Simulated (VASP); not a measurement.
# Band-edge properties of GaN, part 2 of 7

Aim: the gap of GaN, the masses at its band edges and their response to strain. The start is a computed cell from the Materials Project.

VASP 6.6.1, plane waves and PAW; the level of theory is named at each step.

So far, least gap on mesh and path (eV): step 3 (bands on a dense mesh) 0.212.

### Step 4. Effective masses

Level of this step: LDA; plane waves and PAW (Ga_d, N) (VASP).

Masses follow from the curvature at each edge; two step lengths test the parabola and the numerical noise.

INCAR

```
SYSTEM = GaN
PREC = Accurate
ENCUT = 520
EDIFF = 1E-08
NELM = 100
ISMEAR = 0
SIGMA = 0.02
LREAL = .FALSE.
ALGO = Normal
GGA = CA
NBANDS = 15
LORBIT = 11
LWAVE = .FALSE.
LCHARG = .FALSE.
KPAR = 4
```

POSCAR

```
GaN
1.0
    0.0000000000      2.1352350000      2.1352350000
    2.1352350000      0.0000000000      2.1352350000
    2.1352350000      2.1352350000      0.0000000000
Ga N
1 1
Direct
    0.0000000000      0.0000000000      0.0000000000
    0.5000000000      0.5000000000      0.5000000000
```

KPOINTS

```
Automatic mesh
0
Gamma
12 12 12
0 0 0
```

KPOINTS_OPT

```
points round the band edges
26
Reciprocal
  0.1793478300   0.1793478300   0.3586956500 1
  0.5000000000   0.5000000000   0.0000000000 1
  0.1793478300   0.1766291644   0.3559769844 1
  0.1793478300   0.1820664956   0.3614143156 1
  0.1766291644   0.1793478300   0.3559769844 1
  0.1820664956   0.1793478300   0.3614143156 1
  0.1766291644   0.1766291644   0.3586956500 1
  0.1820664956   0.1820664956   0.3586956500 1
  0.1793478300   0.1691528339   0.3485006539 1
  0.1793478300   0.1895428261   0.3688906461 1
  0.1691528339   0.1793478300   0.3485006539 1
  0.1895428261   0.1793478300   0.3688906461 1
  0.1691528339   0.1691528339   0.3586956500 1
  0.1895428261   0.1895428261   0.3586956500 1
  0.5000000000   0.4972813344  -0.0027186656 1
  0.5000000000   0.5027186656   0.0027186656 1
  0.4972813344   0.5000000000  -0.0027186656 1
  0.5027186656   0.5000000000   0.0027186656 1
  0.4972813344   0.4972813344   0.0000000000 1
  0.5027186656   0.5027186656   0.0000000000 1
  0.5000000000   0.4898050039  -0.0101949961 1
  0.5000000000   0.5101949961   0.0101949961 1
  0.4898050039   0.5000000000  -0.0101949961 1
  0.5101949961   0.5000000000   0.0101949961 1
  0.4898050039   0.4898050039   0.0000000000 1
  0.5101949961   0.5101949961   0.0000000000 1
```

Potentials, in the order of the species: Ga_d and N (LDA family, release 64).

Command:

```
$ mpirun -np 4 vasp_std
```

The log of the run:

```text
[... set-up lines as in an earlier step ...]
 entering main loop
       N       E                     dE             d eps       ncg     rms          rms(c)
[... 11 cycles as in an earlier step ...]
DAV:  12    -0.130386455379E+02   -0.16647E-06   -0.14118E-06  2602   0.174E-02    0.410E-03
DAV:  13    -0.130386454332E+02    0.10464E-06   -0.23008E-07  2603   0.368E-03    0.951E-04
DAV:  14    -0.130386454334E+02   -0.13961E-09   -0.69014E-09  1579   0.730E-04
   1 F= -.13038645E+02 E0= -.13038645E+02  d E =-.280834E-14
 Start KPOINTS_OPT (optional k-point list driver)
k-point batch [1-26\26]
       N       E                     dE             ncg
DAV:   1     0.207214785351E+04   -0.16415E+05      868
DAV:   2    -0.191495772242E+03   -0.22636E+04      927
DAV:   3    -0.312396585945E+03   -0.12090E+03      927
DAV:   4    -0.313402956567E+03   -0.10064E+01     1004
DAV:   5    -0.313413012873E+03   -0.10056E-01     1018
DAV:   6    -0.313413296750E+03   -0.28388E-03     1046
DAV:   7    -0.313413304909E+03   -0.81591E-05     1081
DAV:   8    -0.313413305264E+03   -0.35487E-06      951
DAV:   9    -0.313413305278E+03   -0.14004E-07      835
DAV:  10    -0.313413305280E+03   -0.11568E-08      670
```

The job ended after 4.2 s (4 MPI ranks of Intel Xeon Platinum 8488C (Sapphire Rapids), shared host; peak memory 0.57 GiB; 14 s of CPU time).

OUTCAR, selected parts (step 4):

```text
The static configuration has the point symmetry O_h .

 Found     72 irreducible k-points:

   NELECT =      18.0000    total number of electrons

 E-fermi :   7.3972

 k-point     1 :       0.0000    0.0000    0.0000
  band No.  band energies     occupation
    ...
      5      -6.7242      2.00000
      6      -6.7242      2.00000
      7       6.7975      2.00000
      8       6.7975      2.00000
      9       6.7975      2.00000
     10       9.2446      0.00000
     11      21.7662      0.00000
     12      21.7662      0.00000
     13      21.7662      0.00000
     14      22.3818      0.00000
    ...

 k-point     2 :       0.0833    0.0000    0.0000
  band No.  band energies     occupation
    ...
      5      -6.7327      2.00000
      6      -6.7327      2.00000
      7       5.9012      2.00000
      8       6.8114      2.00000
      9       6.8114      2.00000
     10       9.9898      0.00000
     11      19.7132      0.00000
     12      21.0058      0.00000
     13      21.0058      0.00000
     14      22.5463      0.00000
    ...

  Total       -1.5276417     -1.5276417     -1.5276417      0.0000000      0.0000000     -0.0000000
  in kB     -125.7086180   -125.7086180   -125.7086180      0.0000000      0.0000000     -0.0000000
  external PRESSURE =    -125.7086180 kB  Pullay stress =       0.0000000 kB

 POSITION                                       TOTAL-FORCE (eV/Angst)
 -----------------------------------------------------------------------------------
      0.00000      0.00000      0.00000        -0.000000     -0.000000      0.000000
      2.13524      2.13524      2.13524         0.000000      0.000000     -0.000000
 -----------------------------------------------------------------------------------
    total drift:                                0.000000     -0.000000     -0.000000

  FREE ENERGIE OF THE ION-ELECTRON SYSTEM (eV)
  ---------------------------------------------------
  free  energy   TOTEN  =       -13.0386454334 eV

  energy  without entropy=      -13.0386454334  energy(sigma->0) =      -13.03864543

[... 9 parts as in an earlier step ...]

[... 5 further parts left out ...]
```

This step gave:

```yaml
scf_cycles: 14
bands: 15
irreducible_k_points: 72
fermi_energy: 7.397 eV
pressure: -12.57 GPa
```

Central differences; holes have negative curvature. Effective masses along the Cartesian axes:

```
edge  band from the gap  direction  step (Å⁻¹)  mass (electron masses)
 VBM                 -1          x       0.008                 -0.4446
 VBM                 -1          y       0.008                 -0.4446
 VBM                 -1          z       0.008                   -4.76
 VBM                 -1          x        0.03                 -0.4449
 VBM                 -1          y        0.03                 -0.4449
 VBM                 -1          z        0.03                  -4.756
 CBM                  1          x       0.008                  0.1653
 CBM                  1          y       0.008                  0.1653
 CBM                  1          z       0.008                  0.4554
 CBM                  1          x        0.03                   0.166
 CBM                  1          y        0.03                   0.166
 CBM                  1          z        0.03                  0.4556
```

At -12.6 GPa the cell is away from the equilibrium volume of this level: left free, it would shrink.

### Step 5. Bands with spin-orbit coupling

This step: LDA, spin-orbit coupling; plane waves and PAW (Ga_d, N) (VASP 6.6.1).

Spin-orbit coupling can split and shift the band edges, more so for heavy elements, so the bands are solved again with spinors.

INCAR

```
SYSTEM = GaN
PREC = Accurate
ENCUT = 520
EDIFF = 1E-06
NELM = 100
ISMEAR = 0
SIGMA = 0.02
LREAL = .FALSE.
ALGO = Normal
GGA = CA
LNONCOLLINEAR = .TRUE.
MAGMOM = 0 0 0 0 0 0
NBANDS = 30
GGA_COMPAT = .FALSE.
LASPH = .TRUE.
LSORBIT = .TRUE.
LORBIT = 11
LWAVE = .FALSE.
LCHARG = .FALSE.
KPAR = 4
ISIF = 2
```

POSCAR is that of step 4.

KPOINTS is that of step 4.

KPOINTS_OPT

```
Line mode
16
Line-mode
Reciprocal
  0.00000000   0.00000000   0.00000000 GAMMA
  0.50000000   0.00000000   0.50000000 X

  0.50000000   0.00000000   0.50000000 X
  0.50000000   0.25000000   0.75000000 W

  0.50000000   0.25000000   0.75000000 W
  0.37500000   0.37500000   0.75000000 K

  0.37500000   0.37500000   0.75000000 K
  0.00000000   0.00000000   0.00000000 GAMMA

  0.00000000   0.00000000   0.00000000 GAMMA
  0.50000000   0.50000000   0.50000000 L

  0.50000000   0.50000000   0.50000000 L
  0.62500000   0.25000000   0.62500000 U

  0.62500000   0.25000000   0.62500000 U
  0.50000000   0.25000000   0.75000000 W

  0.50000000   0.25000000   0.75000000 W
  0.50000000   0.50000000   0.50000000 L

  0.50000000   0.50000000   0.50000000 L
  0.37500000   0.37500000   0.75000000 K

  0.62500000   0.25000000   0.62500000 U
  0.50000000   0.00000000   0.50000000 X
```

Command:

```
$ mpirun -np 4 vasp_ncl
```

The log of the run:

```text
[... set-up lines as in an earlier step ...]
 entering main loop
       N       E                     dE             d eps       ncg     rms          rms(c)
DAV:   1     0.132198490629E+03    0.13220E+03   -0.83630E+03  5394   0.230E+03
DAV:   2     0.262379483894E+01   -0.12957E+03   -0.11962E+03  4408   0.476E+02
DAV:   3    -0.143433703545E+02   -0.16967E+02   -0.16615E+02  4884   0.125E+02
DAV:   4    -0.148075351421E+02   -0.46416E+00   -0.46344E+00  4954   0.223E+01
DAV:   5    -0.148144228666E+02   -0.68877E-02   -0.68871E-02  5036   0.274E+00    0.704E+00
DAV:   6    -0.130840104035E+02    0.17304E+01   -0.36612E+00  6914   0.422E+01    0.224E+00
DAV:   7    -0.130699407119E+02    0.14070E-01   -0.34083E-01  4854   0.627E+00    0.153E+00
DAV:   8    -0.130491320935E+02    0.20809E-01   -0.74415E-02  5242   0.267E+00    0.785E-01
DAV:   9    -0.130435533168E+02    0.55788E-02   -0.14261E-02  6564   0.208E+00    0.150E-01
DAV:  10    -0.130436450739E+02   -0.91757E-04   -0.13528E-03  5350   0.454E-01    0.117E-01
DAV:  11    -0.130436306432E+02    0.14431E-04   -0.66383E-05  5624   0.208E-01    0.285E-02
DAV:  12    -0.130436308236E+02   -0.18036E-06   -0.98732E-06  5030   0.297E-02
   1 F= -.13043631E+02 E0= -.13043631E+02  d E =-.335623E-14  mag=    -0.0000     0.0000     0.0000
 Start KPOINTS_OPT (optional k-point list driver)
k-point batch [1-72\160]
       N       E                     dE             ncg
DAV:   1     0.640433273737E+04   -0.33248E+05     5484
DAV:   2    -0.287585460508E+04   -0.92802E+04     4436
DAV:   3    -0.408271790051E+04   -0.12069E+04     5056
DAV:   4    -0.411519694624E+04   -0.32479E+02     4992
DAV:   5    -0.411564474463E+04   -0.44780E+00     5096
DAV:   6    -0.411566213737E+04   -0.17393E-01     5980
DAV:   7    -0.411566248794E+04   -0.35057E-03     5446
DAV:   8    -0.411566249066E+04   -0.27197E-05     4108
DAV:   9    -0.411566249084E+04   -0.17497E-06     3010
[...]
k-point batch [145-160\160]
       N       E                     dE             ncg
DAV:   1     0.455499296179E+05   -0.12080E+05     1214
DAV:   2     0.435508380295E+05   -0.19991E+04      984
DAV:   3     0.432876673192E+05   -0.26317E+03     1092
DAV:   4     0.432810648615E+05   -0.66025E+01     1142
DAV:   5     0.432809754456E+05   -0.89416E-01     1216
DAV:   6     0.432809721826E+05   -0.32630E-02     1346
DAV:   7     0.432809721420E+05   -0.40645E-04     1262
DAV:   8     0.432809721418E+05   -0.23685E-06      930
```

Elapsed: 29 s, on 4 MPI ranks; peak memory 0.98 GiB; 1.9 min of CPU time.

OUTCAR, selected parts (step 5):

```text
   k-points           NKPTS =     72   k-points in BZ     NKDIM =     72   number of bands    NBANDS=     30

   NELECT =      18.0000    total number of electrons

 E-fermi :   7.3975

 k-point     1 :       0.0000    0.0000    0.0000
  band No.  band energies     occupation
    ...
     14       6.7629      1.00000
     15       6.8149      1.00000
     16       6.8149      1.00000
     17       6.8149      1.00000
     18       6.8149      1.00000
     19       9.2450      0.00000
     20       9.2450      0.00000
     21      21.7545      0.00000
     22      21.7545      0.00000
     23      21.7545      0.00000
    ...

  Total       -1.5311098     -1.5311098     -1.5311098      0.0000000      0.0000000      0.0000000
  in kB     -125.9940091   -125.9940091   -125.9940091      0.0000000      0.0000000      0.0000000
  external PRESSURE =    -125.9940091 kB  Pullay stress =       0.0000000 kB

 POSITION                                       TOTAL-FORCE (eV/Angst)
 -----------------------------------------------------------------------------------
      0.00000      0.00000      0.00000         0.000000     -0.000000      0.000000
      2.13524      2.13524      2.13524        -0.000000      0.000000     -0.000000
 -----------------------------------------------------------------------------------
    total drift:                                0.000000     -0.000000     -0.000000

  FREE ENERGIE OF THE ION-ELECTRON SYSTEM (eV)
  ---------------------------------------------------
  free  energy   TOTEN  =       -13.0436308236 eV

  energy  without entropy=      -13.0436308236  energy(sigma->0) =      -13.04363082

 Spin-Orbit-Coupling matrix elements
 Ion:    1  E_soc:     -0.0099196
 Ion:    2  E_soc:     -0.0000848

 magnetization (x)
# of ion       s       p       d       tot
------------------------------------------
    1       -0.000  -0.000   0.000  -0.000
    2       -0.000   0.000   0.000  -0.000
--------------------------------------------------
tot         -0.000   0.000   0.000  -0.000

 magnetization (y)
# of ion       s       p       d       tot
------------------------------------------
    1       -0.000   0.000   0.000  -0.000
    2        0.000  -0.000   0.000   0.000
--------------------------------------------------
tot         -0.000  -0.000   0.000  -0.000

 magnetization (z)
# of ion       s       p       d       tot
------------------------------------------
    1        0.000  -0.000  -0.000  -0.000
    2        0.000   0.000   0.000   0.000
--------------------------------------------------
tot          0.000  -0.000  -0.000   0.000

[... 7 parts as in an earlier step ...]

[... 9 further parts left out ...]
```

LASPH is switched on together with spin-orbit coupling, so the change from the scalar run holds both.

Numbers from this step:

```
SCF cycles                        : 12
bands                             : 30
pressure                          : -12.60 GPa
least gap on mesh and path        : 0.2107 eV
least direct gap on mesh and path : 2.430 eV
valence top at k                  : 0.175, 0.175, 0.35
```

The spin moment in the PAW sphere vanishes on all atoms.

On-site spin-orbit energy by atom:

| atom | on-site spin-orbit energy (eV) |
| --- | --- |
| Ga1 | -0.0099 |
| N2 | -0.0001 |

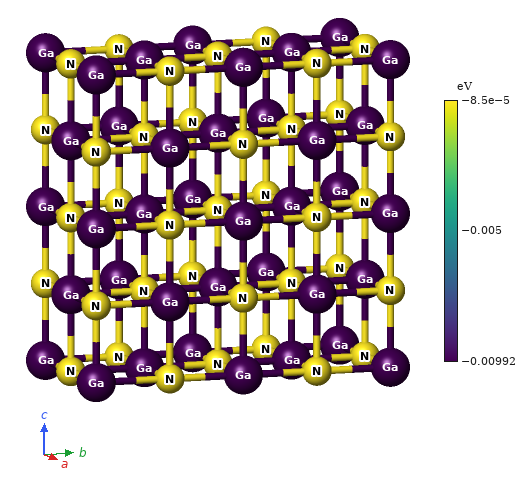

Atoms coloured by on-site spin-orbit energy. 1×2×2 conventional cells are drawn. Some periodic images of atoms are drawn too.

Electronic bands along the path, in eV, zero at the valence-band top; v1 is the highest filled band, c1 the lowest empty one:

| point | v4 | v3 | v2 | v1 | c1 | c2 | c3 | c4 |
| --- | --- | --- | --- | --- | --- | --- | --- | --- |
| Γ | -0.49 | -0.49 | -0.49 | -0.49 | 1.94 | 1.94 | 14.45 | 14.45 |
| X | -3.00 | -3.00 | -2.95 | -2.95 | 0.21 | 0.21 | 7.72 | 7.72 |
| W | -5.20 | -5.20 | -4.66 | -4.66 | 4.72 | 4.72 | 9.42 | 9.42 |
| K | -5.71 | -5.71 | -2.08 | -2.08 | 2.83 | 2.83 | 8.69 | 8.69 |
| Γ | -0.49 | -0.49 | -0.49 | -0.49 | 1.94 | 1.94 | 14.45 | 14.45 |
| L | -0.18 | -0.18 | -0.18 | -0.18 | 4.52 | 4.52 | 8.59 | 8.59 |
| U | -5.71 | -5.71 | -2.08 | -2.08 | 2.83 | 2.83 | 8.69 | 8.69 |
| W | -5.20 | -5.20 | -4.66 | -4.66 | 4.72 | 4.72 | 9.42 | 9.42 |
| L | -0.18 | -0.18 | -0.18 | -0.18 | 4.52 | 4.52 | 8.59 | 8.59 |
| K | -5.71 | -5.71 | -2.08 | -2.08 | 2.83 | 2.83 | 8.69 | 8.69 |
| jump to U | -5.71 | -5.71 | -2.08 | -2.08 | 2.83 | 2.83 | 8.69 | 8.69 |
| X | -3.00 | -3.00 | -2.95 | -2.95 | 0.21 | 0.21 | 7.72 | 7.72 |

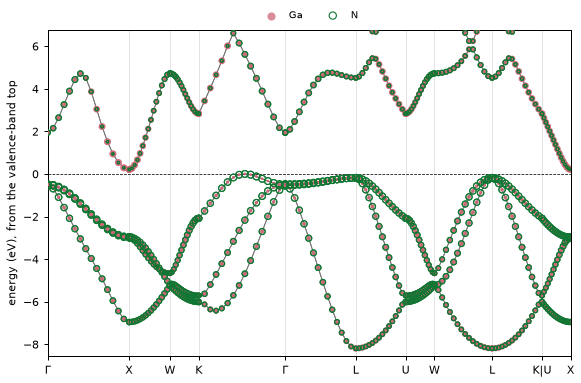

Electronic bands along the path; dots are coloured as in the legend, and their area grows with the weight.

(Part 2 of 7 ends here.)

[Lines on the potential files, build, host, timing and source positions are cut from VASP's logs without a mark.]

[Logs are printed without paths, hosts, clocks, repeated set-up lines and the standing remarks that a program may print on its own settings, such as how far it seeks lower states.]

[Hosts, paths, dates, database ids (printed as entryN), source tags and the programs' standing remarks are cut or masked in the printed files.]

[In band tables of VASP the shares of atoms and orbitals are scaled to a sum of 1 inside the atoms' spheres.]
